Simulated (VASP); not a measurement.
**CaS (Oldhamite): exact exchange and RPA correlation**

How do cheaper functionals compare with the RPA for CaS (Oldhamite), and at what cost? The scan starts from a database cell, scaled to the smallest volume of the series. The cell is of the rock-salt type, one of the forms listed for this formula. The start is a cell from a database of measured crystal structures.

Program: VASP 6.6.1. Level of theory: PBE; plane waves and PAW (Ca_sv_GW, S_GW), in the first sound run; inputs show where later runs differ. Results are calculated unless marked as measured.

The database entry behind the starting cell differs from later determinations by our own check (0.1 to 0.3 % short, probably kX units), so it need not match the best structure at ambient conditions.

### Step 1. Set-up

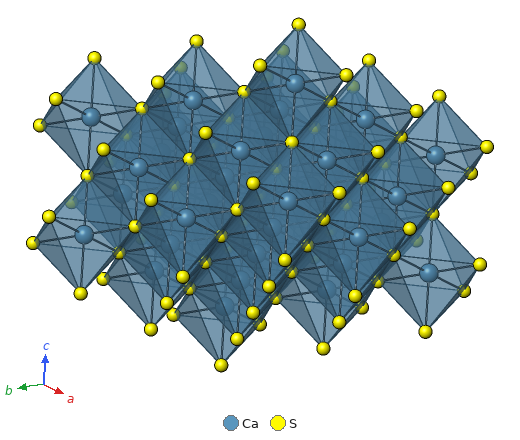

The cell as given, from a free direction (calcium blue, sulfur yellow). 2×2×1 cells are drawn. This picture shows the conventional cell, with its axes. Some periodic images of atoms are drawn too.

As a file:

```
Ca S
1.0
     0.00000    2.78496    2.78496
     2.78496    0.00000    2.78496
     2.78496    2.78496    0.00000
Ca S
1 1
Direct
  0.00000 0.00000 0.00000
  0.50000 0.50000 0.50000
```

### Step 2. Orbitals, volume ratio 0.94

RPA gives no stress here, so the energy is scanned over volumes, at one cutoff and mesh. Volumes are given as ratios to a reference cell, and this first cell is that cell scaled to 0.94. Each point starts from PBE orbitals, tightly converged.

INCAR

```
SYSTEM = CaS
PREC = Accurate
ENCUT = 380
EDIFF = 1E-08
NELM = 100
ISMEAR = 0
SIGMA = 0.05
LREAL = .FALSE.
ALGO = Normal
GGA = PE
NBANDS = 14
LORBIT = 11
LWAVE = .TRUE.
LCHARG = .FALSE.
KPAR = 8
```

POSCAR

```
CaS
1.0
    0.0000000000      2.7849633071      2.7849633071
    2.7849633071      0.0000000000      2.7849633071
    2.7849633071      2.7849633071      0.0000000000
Ca S
1 1
Direct
    0.0000000000      0.0000000000      0.0000000000
    0.5000000000      0.5000000000      0.5000000000
```

KPOINTS

```
Automatic mesh
0
Gamma
4 4 4
0 0 0
```

PAW data sets: Ca_sv_GW and S_GW (PBE family, release 64).

Started as:

```sh
$ mpirun -np 8 vasp_std
```

Output:

```text
[banner, memory and clock lines left out]
running    8 mpi-ranks, on    1 nodes
 distrk:  each k-point on    1 cores,    8 groups
 distr:  one band on    1 cores,    1 groups

 POSCAR found type information on POSCAR CaS
 POSCAR found :  2 types and       2 ions
|                                                                             |
|           W    W    AA    RRRRR   N    N  II  N    N   GGGG   !!!           |
|           W    W   A  A   R    R  NN   N  II  NN   N  G    G  !!!           |
|           W    W  A    A  R    R  N N  N  II  N N  N  G       !!!           |
|           W WW W  AAAAAA  RRRRR   N  N N  II  N  N N  G  GGG   !            |
|           WW  WW  A    A  R   R   N   NN  II  N   NN  G    G                |
|           W    W  A    A  R    R  N    N  II  N    N   GGGG   !!!           |
|                                                                             |
|     For optimal performance we recommend to set                             |
|       NCORE = 2 up to number-of-cores-per-socket                            |
|     NCORE specifies how many cores store one orbital (NPAR=cpu/NCORE).      |
|     This setting can greatly improve the performance of VASP for DFT.       |
|     The default, NCORE=1 might be grossly inefficient on modern             |
|     multi-core architectures or massively parallel machines. Do your        |
|     Unfortunately you need to use the default for GW and RPA                |
|     calculations (for HF NCORE is supported but not extensively tested      |
|     yet).                                                                   |
|                                                                             |

 LDA part: xc-table for (Slater+PW92), standard interpolation
 POSCAR, INCAR and KPOINTS ok, starting setup
 FFT: planning ... GRIDC
 FFT: planning ... GRID_SOFT
 FFT: planning ... GRID
 WAVECAR not read
 entering main loop
       N       E                     dE             d eps       ncg     rms          rms(c)
DAV:   1     0.108641152026E+03    0.10864E+03   -0.59711E+03   224   0.862E+02
DAV:   2    -0.107034174454E+02   -0.11934E+03   -0.10834E+03   340   0.345E+02
DAV:   3    -0.168598173076E+02   -0.61564E+01   -0.61165E+01   368   0.821E+01
DAV:   4    -0.170153256207E+02   -0.15551E+00   -0.15539E+00   330   0.942E+00
DAV:   5    -0.170188709158E+02   -0.35453E-02   -0.35448E-02   318   0.129E+00    0.108E+01
DAV:   6    -0.154257468743E+02    0.15931E+01   -0.25344E+00   362   0.146E+01    0.930E+00
DAV:   7    -0.152555149737E+02    0.17023E+00   -0.65616E-01   386   0.660E+00    0.481E+00
DAV:   8    -0.152484527986E+02    0.70622E-02   -0.69330E-02   290   0.228E+00    0.476E-01
DAV:   9    -0.152465233757E+02    0.19294E-02   -0.16752E-02   372   0.126E+00    0.170E-01
DAV:  10    -0.152457989937E+02    0.72438E-03   -0.25918E-03   362   0.595E-01    0.179E-01
DAV:  11    -0.152458478968E+02   -0.48903E-04   -0.23982E-04   364   0.122E-01    0.787E-02
DAV:  12    -0.152458287842E+02    0.19113E-04   -0.13775E-04   346   0.985E-02    0.443E-02
DAV:  13    -0.152458250356E+02    0.37486E-05   -0.17564E-05   358   0.349E-02    0.349E-03
DAV:  14    -0.152458250924E+02   -0.56776E-07   -0.53473E-07   296   0.640E-03    0.415E-03
DAV:  15    -0.152458250432E+02    0.49233E-07   -0.39557E-08   308   0.219E-03    0.863E-04
DAV:  16    -0.152458250309E+02    0.12302E-07   -0.26046E-09   166   0.831E-04    0.830E-04
DAV:  17    -0.152458250357E+02   -0.48460E-08   -0.89823E-10   166   0.385E-04
   1 F= -.15245825E+02 E0= -.15245825E+02  d E =-.504097E-22
 writing wavefunctions
```

Wall time 3 s (8 MPI ranks of AMD EPYC 7R43, shared host); peak memory 1.1 GiB.

Lines that name or quote the potential files are left out of all logs, and their timing lines are given in words.

OUTCAR, selected parts (step 2):

```text
ion  position               nearest neighbor table
   1  0.000  0.000  0.000-   2 2.78   2 2.78   2 2.78   2 2.78   2 2.78   2 2.78
   2  0.500  0.500  0.500-   1 2.78   1 2.78   1 2.78   1 2.78   1 2.78   1 2.78

  LATTYP: Found a face centered cubic cell.
 ALAT       =     5.5699266142

 Subroutine GETGRP returns: Found 48 space group operations
 (whereof 48 operations were pure point group operations)

The static configuration has the point symmetry O_h .

 Found      8 irreducible k-points:

   k-points           NKPTS =      8   k-points in BZ     NKDIM =      8   number of bands    NBANDS=     14

   dimension x,y,z NGX =    28 NGY =   28 NGZ =   28
   dimension x,y,z NGXF=    56 NGYF=   56 NGZF=   56

   ENCUT  =  380.0 eV  27.93 Ry    5.28 a.u.   6.26  6.26  6.26*2*pi/ulx,y,z

   NELECT =      16.0000    total number of electrons

 k-points in reciprocal lattice and weights: Automatic mesh
   0.00000000  0.00000000  0.00000000       0.016
   0.25000000  0.00000000  0.00000000       0.125
   0.50000000  0.00000000  0.00000000       0.062
   0.25000000  0.25000000  0.00000000       0.094
   0.50000000  0.25000000  0.00000000       0.375
  -0.25000000  0.25000000  0.00000000       0.188
   0.50000000  0.50000000  0.00000000       0.047
  -0.25000000  0.50000000  0.25000000       0.094

 average (electrostatic) potential at core
       1 -93.6147       2 -88.1676

 E-fermi :   5.0379

 k-point     1 :       0.0000    0.0000    0.0000
  band No.  band energies     occupation
    ...
      4     -15.2831      2.00000
      5      -6.8452      2.00000
      6       4.7036      2.00000
      7       4.7036      2.00000
      8       4.7036      2.00000
      9       8.8349      0.00000
     10       8.8349      0.00000
     11       8.8349      0.00000
     12       9.2887      0.00000
     13       9.4837      0.00000
    ...

 k-point     2 :       0.2500    0.0000    0.0000
  band No.  band energies     occupation
    ...
      4     -15.2915      2.00000
      5      -6.3972      2.00000
      6       2.7539      2.00000
      7       3.9478      2.00000
      8       3.9478      2.00000
      9       9.0299      0.00000
     10       9.7150      0.00000
     11       9.7150      0.00000
     12      11.0651      0.00000
     13      11.0651      0.00000
    ...

 k-point     3 :       0.5000    0.0000    0.0000
  band No.  band energies     occupation
    ...
      4     -15.2996      2.00000
      5      -5.8871      2.00000
      6       1.3739      2.00000
      7       3.4084      2.00000
      8       3.4084      2.00000
      9      10.0346      0.00000
     10      10.9805      0.00000
     11      11.0934      0.00000
     12      11.0934      0.00000
     13      13.2767      0.00000
    ...

  Total        1.3027787      1.3027787      1.3027787      0.0000000      0.0000000      0.0000000
  in kB       48.3162048     48.3162048     48.3162048      0.0000000      0.0000000      0.0000000
  external PRESSURE =      48.3162048 kB  Pullay stress =       0.0000000 kB

  energy-cutoff  :      380.00
  volume of cell :       43.20
      direct lattice vectors                 reciprocal lattice vectors
     0.000000000  2.784963307  2.784963307    -0.179535579  0.179535579  0.179535579
     2.784963307  0.000000000  2.784963307     0.179535579 -0.179535579  0.179535579
     2.784963307  2.784963307  0.000000000     0.179535579  0.179535579 -0.179535579

 POSITION                                       TOTAL-FORCE (eV/Angst)
 -----------------------------------------------------------------------------------
      0.00000      0.00000      0.00000         0.000000      0.000000      0.000000
      2.78496      2.78496      2.78496        -0.000000     -0.000000     -0.000000
 -----------------------------------------------------------------------------------
    total drift:                                0.000000      0.000000      0.000000

  FREE ENERGIE OF THE ION-ELECTRON SYSTEM (eV)
  ---------------------------------------------------
  free  energy   TOTEN  =       -15.2458250357 eV

  energy  without entropy=      -15.2458250357  energy(sigma->0) =      -15.24582504

 total charge
# of ion       s       p       d       tot
------------------------------------------
    1        2.221   5.911   0.298   8.430
    2        1.295   2.465   0.006   3.766
--------------------------------------------------
tot          3.516   8.376   0.303  12.195

[... 3 further parts left out ...]
```

The gap is read on the k-mesh alone, so it is an upper bound where the band edges lie off the mesh.

A gap read on the k-mesh alone can miss the band edges.

This step gave:

- free energy (TOTEN): -15.25 eV
- Fermi energy: 5.038 eV
- pressure: 4.832 GPa
- gap on the k-mesh: 2.189 eV
- least direct gap on the k-mesh: 3.046 eV

### Step 3. Exact exchange, volume ratio 0.94

This step: Hartree-Fock energy on PBE orbitals; plane waves and PAW (Ca_sv_GW, S_GW) (VASP 6.6.1).

The Hartree-Fock energy is evaluated once on these orbitals (ALGO = Eigenval, NELM = 1), without letting them relax. It uses the mesh of the correlation step, and the total energy is their sum.

INCAR

```
SYSTEM = CaS
PREC = Accurate
ENCUT = 380
ISMEAR = 0
SIGMA = 0.05
LREAL = .FALSE.
GGA = PE
NBANDS = 14
ALGO = Eigenval
NELM = 1
LHFCALC = .TRUE.
AEXX = 1
ALDAC = 0
AGGAC = 0
PRECFOCK = Normal
LWAVE = .FALSE.
LCHARG = .FALSE.
```

POSCAR is that of step 2.

KPOINTS is that of step 2.

The run starts from files that an earlier step left in the folder.

Started as:

```sh
$ mpirun -np 8 vasp_std
```

Output:

```text
[banner, memory and clock lines left out]
running    8 mpi-ranks, on    1 nodes
 distrk:  each k-point on    8 cores,    1 groups
 distr:  one band on    1 cores,    8 groups

 POSCAR found type information on POSCAR CaS
 POSCAR found :  2 types and       2 ions
 [... a notice as in an earlier step ...]

 LDA part: xc-table for (Slater+PW92), standard interpolation
|                                                                             |
|           W    W    AA    RRRRR   N    N  II  N    N   GGGG   !!!           |
|           W    W   A  A   R    R  NN   N  II  NN   N  G    G  !!!           |
|           W    W  A    A  R    R  N N  N  II  N N  N  G       !!!           |
|           W WW W  AAAAAA  RRRRR   N  N N  II  N  N N  G  GGG   !            |
|           WW  WW  A    A  R   R   N   NN  II  N   NN  G    G                |
|           W    W  A    A  R    R  N    N  II  N    N   GGGG   !!!           |
|                                                                             |
|     The number of bands has been changed from the values supplied in        |
|     The orbitals not found in the WAVECAR file will be initialized with     |
|     random numbers, which is usually adequate. For correlated               |
|     calculations, however, you should redo the groundstate calculation.     |
|     I found NBANDS = 14. Now, NBANDS = 16.                                  |
|                                                                             |

 found WAVECAR, reading the header
  number of bands has changed, file:    14 present:    16
  trying to continue reading WAVECAR, but it might fail
 POSCAR, INCAR and KPOINTS ok, starting setup
 FFT: planning ... GRIDC
 FFT: planning ... GRID_SOFT
 FFT: planning ... GRID
 reading WAVECAR
 random initialization beyond band           14
 the WAVECAR file was read successfully
 initial charge from wavefunction
 entering main loop
       N       E                     dE             d eps       ncg     rms          rms(c)
EIG:   1    -0.262340604971E+02   -0.26234E+02    0.00000E+00     0   0.000E+00
   1 F= -.26234060E+02 E0= -.26234060E+02  d E =-.468438E-28
```

Elapsed: 5.8 s, on 8 MPI ranks; peak memory 0.71 GiB.

Parts of OUTCAR (step 3):

```text
The static configuration has the point symmetry O_h .

 Found      8 irreducible k-points:

   k-points           NKPTS =      8   k-points in BZ     NKDIM =     64   number of bands    NBANDS=     16

   NELECT =      16.0000    total number of electrons

  exchange ACFDT corr.  =         0.00000000  see jH, gK, PRB 81, 115126

 E-fermi :   5.0863

 k-point     1 :       0.0000    0.0000    0.0000
  band No.  band energies     occupation
    ...
      4     -23.2206      2.00000
      5     -14.8460      2.00000
      6       1.7287      2.00000
      7       1.7287      2.00000
      8       1.7287      2.00000
      9      14.9144      0.00000
     10      14.9144      0.00000
     11      14.9144      0.00000
     12      13.9029      0.00000
     13      15.8330      0.00000
    ...

 k-point     2 :       0.2500    0.0000    0.0000
  band No.  band energies     occupation
    ...
      4     -23.2259      2.00000
      5     -14.1799      2.00000
      6      -0.7658      2.00000
      7       0.9173      2.00000
      8       0.9173      2.00000
      9      14.5325      0.00000
     10      16.3119      0.00000
     11      16.3119      0.00000
     12      17.8817      0.00000
     13      17.8817      0.00000
    ...

 POSITION                                       TOTAL-FORCE (eV/Angst)
 -----------------------------------------------------------------------------------
      0.00000      0.00000      0.00000         0.000000      0.000000     -0.000000
      2.78496      2.78496      2.78496        -0.000000     -0.000000      0.000000
 -----------------------------------------------------------------------------------
    total drift:                               -0.000003     -0.000006     -0.000007

  FREE ENERGIE OF THE ION-ELECTRON SYSTEM (eV)
  ---------------------------------------------------
  free  energy   TOTEN  =       -26.2340604971 eV

  energy  without entropy=      -26.2340604971  energy(sigma->0) =      -26.23406050

[... 7 parts as in an earlier step ...]

[... 5 further parts left out ...]
```

The k-mesh is coarse for unscreened exact exchange, which converges slowly with it.

Numbers from this step:

```yaml
free_energy_toten: -26.23 eV
```

The Hartree-Fock energy on these orbitals is -13.1170 eV an atom.

### Step 4. Empty bands, volume ratio 0.94

This step: PBE; plane waves and PAW (Ca_sv_GW, S_GW) (VASP 6.6.1).

The next step needs empty bands that the ground-state run didn't converge, so the Hamiltonian is diagonalised exactly for NBANDS bands, in a single step. LOPTICS writes the k-derivatives of the orbitals (WAVEDER), which give the long-wavelength limit of the screening.

INCAR

```
SYSTEM = CaS
PREC = Accurate
ENCUT = 380
ISMEAR = 0
SIGMA = 0.05
LREAL = .FALSE.
GGA = PE
NBANDS = 736
ALGO = Exact
NELM = 1
LWAVE = .TRUE.
LCHARG = .FALSE.
LOPTICS = .TRUE.
NEDOS = 1000
CSHIFT = 0.1
```

POSCAR is that of step 3.

KPOINTS is that of step 3.

Started as:

```sh
$ mpirun -np 8 vasp_std
```

Output:

```text
[banner, memory and clock lines left out]
running    8 mpi-ranks, on    1 nodes
 distrk:  each k-point on    8 cores,    1 groups
 distr:  one band on    1 cores,    8 groups

 POSCAR found type information on POSCAR CaS
 POSCAR found :  2 types and       2 ions
 [... a notice as in an earlier step ...]

 LDA part: xc-table for (Slater+PW92), standard interpolation
 found WAVECAR, reading the header
  number of bands has changed, file:    14 present:   736
  trying to continue reading WAVECAR, but it might fail
 POSCAR, INCAR and KPOINTS ok, starting setup
 FFT: planning ... GRIDC
 FFT: planning ... GRID_SOFT
 FFT: planning ... GRID
 reading WAVECAR
 random initialization beyond band           14
 the WAVECAR file was read successfully
 initial charge from wavefunction
 entering main loop
       N       E                     dE             d eps       ncg     rms          rms(c)
DIA:   1    -0.152458250430E+02   -0.15246E+02    0.00000E+00     0   0.000E+00
   1 F= -.15245825E+02 E0= -.15245825E+02  d E =-.222814E-46
 writing wavefunctions
 optical routines
 imaginary and real dielectric function
 recalculating local potential from charge density
 direction            1
 direction            2
 direction            3
```

It took 4.8 s on 8 MPI ranks; peak memory 0.87 GiB; 33 s of CPU time.

OUTCAR, selected parts (step 4):

```text
The static configuration has the point symmetry O_h .

 Found      8 irreducible k-points:

   k-points           NKPTS =      8   k-points in BZ     NKDIM =      8   number of bands    NBANDS=    736

   NELECT =      16.0000    total number of electrons

 E-fermi :   5.2055

 k-point     2 :       0.2500    0.0000    0.0000
  band No.  band energies     occupation
    ...
      4     -15.2915      2.00000
      5      -6.3972      2.00000
      6       2.7540      2.00000
      7       3.9478      2.00000
      8       3.9478      2.00000
      9       9.0299      0.00000
     10       9.7150      0.00000
     11       9.7150      0.00000
     12      11.0651      0.00000
     13      11.0651      0.00000
    ...

 k-point     3 :       0.5000    0.0000    0.0000
  band No.  band energies     occupation
    ...
      4     -15.2996      2.00000
      5      -5.8870      2.00000
      6       1.3739      2.00000
      7       3.4084      2.00000
      8       3.4084      2.00000
      9      10.0346      0.00000
     10      10.9805      0.00000
     11      11.0934      0.00000
     12      11.0934      0.00000
     13      13.2754      0.00000
    ...

  Total        1.3027505      1.3027505      1.3027505     -0.0000000     -0.0000000      0.0000000
  in kB       48.3151588     48.3151588     48.3151588     -0.0000000     -0.0000000      0.0000000
  external PRESSURE =      48.3151588 kB  Pullay stress =       0.0000000 kB

 POSITION                                       TOTAL-FORCE (eV/Angst)
 -----------------------------------------------------------------------------------
      0.00000      0.00000      0.00000         0.000000     -0.000000     -0.000000
      2.78496      2.78496      2.78496        -0.000000      0.000000      0.000000
 -----------------------------------------------------------------------------------
    total drift:                                0.000000      0.000000      0.000000

  FREE ENERGIE OF THE ION-ELECTRON SYSTEM (eV)
  ---------------------------------------------------
  free  energy   TOTEN  =       -15.2458250430 eV

  energy  without entropy=      -15.2458250430  energy(sigma->0) =      -15.24582504

 plasma frequency squared (from intraband transitions) (eV^2)
  --------------------------------------------------------------------------------------
       0.000      -0.000      -0.000
       0.000       0.000      -0.000
       0.000       0.000       0.000

[... 11 parts as in an earlier step ...]

[... 1 further part left out ...]
```

WAVECAR now holds 736 bands for 16 electrons. Its independent-particle dielectric tensor has xx, yy, zz = 6.2, 6.2, 6.2 on this mesh, which isn't tested for convergence in mesh or bands and lacks local fields.

(Part 1 of 5 ends here.)

[Lines on the potential files, build, host, timing and source positions are cut from VASP's logs without a mark.]

[Logs are printed without paths, hosts, clocks, repeated set-up lines and the standing remarks that a program may print on its own settings, such as how far it seeks lower states.]

[Hosts, paths, dates, database ids (printed as entryN), source tags and the programs' standing remarks are cut or masked in the printed files.]

[Pressures printed for these runs are not shown converged in the cutoff: they can be off by several GPa and have the wrong sign.]
